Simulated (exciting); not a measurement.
```xyz
2
Lattice="3.1647 0.0000 0.0000 0.0000 3.1647 0.0000 0.0000 0.0000 3.1647" Properties=species:S:1:pos:R:3 pbc="T T T"
W     0.0000    0.0000    0.0000
W     1.5823    1.5823    1.5823
```

Space group Im-3m.

These are results of Kohn-Sham DFT of a periodic cell, PBE, all-electron LAPW+lo, shipped species files in exciting, not measurements.

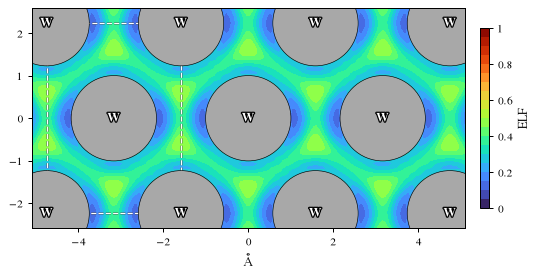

W. Electron localisation function on the (011̄) plane of the conventional cell. Grey discs cover the atomic cores.

The calculation treats all electrons.

Interpret the plot.

- The section cuts through W sites.
- W–W (2.74 Å): the ELF is about 0.35 at the midpoint.

Run time: the PBE single point behind this took 55 s (wall time) on one thread of Arm Neoverse V1. The command was `OMP_NUM_THREADS=1 exciting_smp`. The host was shared, so the time is rough.
